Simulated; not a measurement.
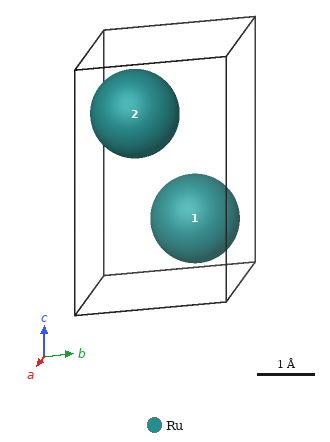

**Figure 1.** The structure (spheres-only view of the cell of the calculation, seen slightly off an axis; atoms are numbered from 1 in the order of the input). An atom can appear more than once, as a periodic image.

**Single-point calculation of Ru**

- system: Ru (P6₃/mmc, 2 atoms in the cell)
- method: DFT PBE, scalar-relativistic, plane waves, PAW, PAW set soft_1, no spin polarisation

The structure derives from an entry of the Crystallography Open Database. Figures and captions count atoms from 1; the log counts them from 0 in places.

**Input file**
```yaml
crystal:
  lattice:
    - [2.8244905105, 0.0, 0.0]
    - [-1.4122452552, 2.4460805348, 0.0]
    - [0.0, 0.0, 4.4620504745]
  atoms:
    - { symbol: Ru, position: [0.3333333333, 0.6666666667, 0.25] }
    - { symbol: Ru, position: [0.6666666667, 0.3333333333, 0.75] }
basis:
  ecutwfc: 420
kpoints:
  mp_grid: { grid: [21, 21, 12] }
hamiltonian:
  xc: pbe
  pseudopotentials: { kind: paw, paw: { folder: soft_1 } }
scf:
  occupations: { method: gaussian, width: 0.15 }
  lower_state_search: "off"
output:
  forces: true
  stress: true
  eigenvalues: true
```

Run on 2 threads of Intel Xeon @ 2.50GHz (Skylake/Cascade Lake), 64 GiB of memory available, shared host.

Run as:
```bash
dft run input.yaml --threads 2 --pin off --max-ram 4096MiB --backend cpu --events-out ev --progress --plain --runs-dir out
```

**Output**
```
Engine: dft, x86_64-unknown-linux-gnu
Pseudopotentials: kind: paw
Pseudopotential: Ru, paw, valence charge 16, recommended cutoff 420 eV (normal), [file]
Functional definition: PBE
  parameter kappa = 0.804
  parameter beta = 0.06672455060314922
  exchange = pbe_x(kappa = kappa, mu = beta*pi^2/3)
  correlation = pbe_c(beta = beta)
Crystal: 2 atoms, lattice volume = 30.828 Å³
Basis set: ecut = 420 eV, 603 PW (Γ), exchange–correlation on 40×40×60 points (8 copies of the dense FFT grid, shifted against one another)
Bands: 20, of which v1, the nominal top of the filled ones, is band 16 counted from 1 (15 counted from 0)
Symmetry: 24 space group operations
Space group: P63/mmc (ITA 194), of the structure as read, at distance tolerance 3.1e-5 Å
k-points: 336 of 5292
Non-local potential: Ru, projectors of the file, l = 0: 3, l = 1: 2, l = 2: 2, l = 3: 1
PAW form: soft (Blöchl's): semilocal exchange-correlation on the pseudo side does not see the compensation charge
PAW one-centre angular grid: Ru, 590 points (default); XC on 64 Gauss nodes
Initial density: superposition of atomic densities (chi_scale 0.1, normalization cell)
Initial wavefunctions: pseudopotential atomic-orbital guess
Functional: x = pbe(κ = 0.804, μ = 0.2195149727645171), c = pbe(β = 0.06672455060314922)
SCF iter   1: F=—  HF=-11758.548543 eV  |F-HF|=—  |Δ(HF+E_count)|=         —  Δρ=1.19e-1  dr2=4.56e0  ethr=3.10e-3  ⟨swp⟩=4.8  Hψ=25651  notcnv=0
preconditioner: auto → none  [metal: Δε(μ)=0.008 eV  Ē_g=5.265 eV  σ=0.150 eV  W_gap=0.03  n_scr=8 (ndim 8)  ℏωp=26.8 eV  f_vac=0.000  D(μ)=1.81/eV (n_scr^D=22)  sad-step TF]
SCF iter   2: F=—  HF=-11757.548488 eV  |F-HF|=—  |Δ(HF+E_count)|=    1.00e0  Δρ=6.41e-2  dr2=1.33e0  ethr=3.10e-3  ⟨swp⟩=2.5  Hψ=14054  notcnv=0  defer=39
SCF iter   3: F=—  HF=-11757.167010 eV  |F-HF|=—  |Δ(HF+E_count)|=   3.81e-1  Δρ=4.27e-3  dr2=2.96e-3  ethr=3.10e-3  ⟨swp⟩=2.0  Hψ=10601  notcnv=0  defer=39
SCF iter   4: F=—  HF=-11757.168333 eV  |F-HF|=—  |Δ(HF+E_count)|=   1.32e-3  Δρ=4.10e-4  dr2=1.09e-5  ethr=9.24e-6  ⟨swp⟩=2.9  Hψ=14981  notcnv=0  defer=30
SCF iter   5: F=—  HF=-11757.168338 eV  |F-HF|=—  |Δ(HF+E_count)|=   5.25e-6  Δρ=1.82e-4  dr2=6.60e-6  ethr=3.41e-8  ⟨swp⟩=2.0  Hψ=12140  notcnv=0  defer=30
SCF iter   6: F=—  HF=-11757.168336 eV  |F-HF|=—  |Δ(HF+E_count)|=   2.17e-6  Δρ=3.25e-5  dr2=1.81e-7  ethr=2.06e-8  ⟨swp⟩=3.0  Hψ=12671  notcnv=0  defer=30
SCF iter   7: F=-11757.168336 eV  HF=-11757.168336 eV  |F-HF|=4.73e-11  |Δ(HF+E_count)|=   6.29e-8  Δρ=3.74e-6  dr2=2.32e-9  ethr=3.13e-10  ⟨swp⟩=4.6  Hψ=22491  notcnv=0
the search or the solves at the SCF's close seem to have found levels that the self-consistency loop had missed (the run counts 1). By its estimate they hold under 1e-12 electrons; where the run keeps them, the occupations were computed again with them
SCF 1 converged in 7 iterations: F = -11757.168336 eV  dr2 = 2.32e-9
  greatest PAW one-centre occupation: 1.000 electrons in one spin orbital (limit 2), on the Ru atom at site 1 (counted from 0), in its partial waves of l = 0
SCF converged after 7 iterations
Free energy (F): -11757.168336 eV
Harris-Foulkes:  -11757.168336 eV  (|F-HF|=4.73e-11)
Internal energy: -11757.144966 eV  (E = F + TS)
E sigma→0 (E₀):  -11757.156651 eV
Entropy (-TS):   -0.023369 eV (-11.685 meV/atom)
Fermi energy:    19.907903 eV
--- Per-component energies (eV) ---
  E_band       = -210.876594
  E_kinetic    = 910.851428
  E_local      = -2803.275283  (includes V_loc(G=0)·N_el)
  E_nonlocal   = 825.074389
  E_hartree    = 926.522535
  E_xc         = -336.556244
  E_vxc        = -425.284058  (∫ρ·V_xc dr)
  E_paw        = -7002.445004  (= ΣΔE_a)
  E_vpaw       = -571.291935  (= ΣTr[D̂ρ^β])
  E_aug_tail   = 0.001388  (compensation charges beyond the density's cutoff)
  E_ewald      = -4277.318175
  E_smearing   = -0.023369  (= −TS)
  E_closure    = 0.000000  (closes the sum)
  Σ components = -11757.168336   (vs F -11757.168336, Δ=0.00e0)
--- Forces (eV/Å), atoms counted from 1 ---
  atom   1  Ru     0.00000000     0.00000000     0.00000000
  atom   2  Ru     0.00000000    -0.00000000     0.00000000
  max |Σ_I F_I| component: 2.31e-18 eV/Å
--- Stress (GPa, compression-positive) ---
      -25.989946       0.000000       0.000000
        0.000000     -25.989946       0.000000
        0.000000       0.000000     -28.194630
  P = ⅓ Tr σ = -26.7248 GPa (-267.248 kbar)
--- Band table (eV; the first three rows and the last of 336) ---
  k-point 0: bands = ["-53.0013", "-52.8808", "-23.2932", "-22.6819", "-22.6819", "-22.5666", "-22.5666", "-22.5409", "12.6652", "14.6361", "17.7631", "17.7631", "17.9121", "18.3183", "18.3183", "18.7363", "18.7363", "20.8734", "20.8734", "21.1193"]
  k-point 1: bands = ["-52.9993", "-52.8828", "-23.2808", "-22.6799", "-22.6799", "-22.5686", "-22.5686", "-22.5541", "12.7344", "14.6549", "17.7193", "17.7193", "17.8796", "18.2797", "18.2797", "18.8302", "18.8302", "20.8623", "20.8755", "20.8755"]
  k-point 2: bands = ["-52.9933", "-52.8889", "-23.2444", "-22.6742", "-22.6742", "-22.5930", "-22.5744", "-22.5744", "12.9375", "14.7054", "17.6315", "17.6315", "17.7890", "18.1749", "18.1749", "19.0650", "19.0650", "20.2138", "20.8705", "20.8705"]
  k-point 335: bands = ["-52.8729", "-52.8729", "-23.1318", "-23.1318", "-22.9559", "-22.9559", "-22.6711", "-22.6711", "15.9746", "15.9746", "16.4770", "16.4770", "17.5944", "17.5944", "18.9403", "18.9403", "20.9024", "20.9024", "27.2995", "27.2995"]
```

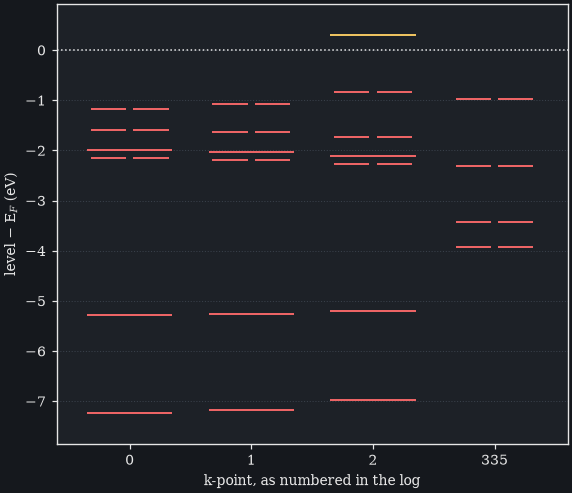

**Figure 2.** Kohn–Sham levels near the Fermi level (dotted) at the few k-points that the log prints; levels within 0.02 eV of each other stand side by side. The system is metallic on the full mesh.

**Results in brief**

```tsv
quantity	value
outcome	converged
space group (tolerance 0.01 Å)	P6₃/mmc (194)
electrons treated	32
free energy	−11757.1683 eV
Fermi energy	19.908 eV
gap on the k-point mesh	none (metallic)
pressure	−26.72 GPa
largest force (length of the vector)	under 0.001 eV/Å
wall time	8 s (CPU time 15 s)
peak memory	0.48 GiB
```

**Notes**

The cell is under a tension of 27 GPa at this level, so it is not at its equilibrium volume.
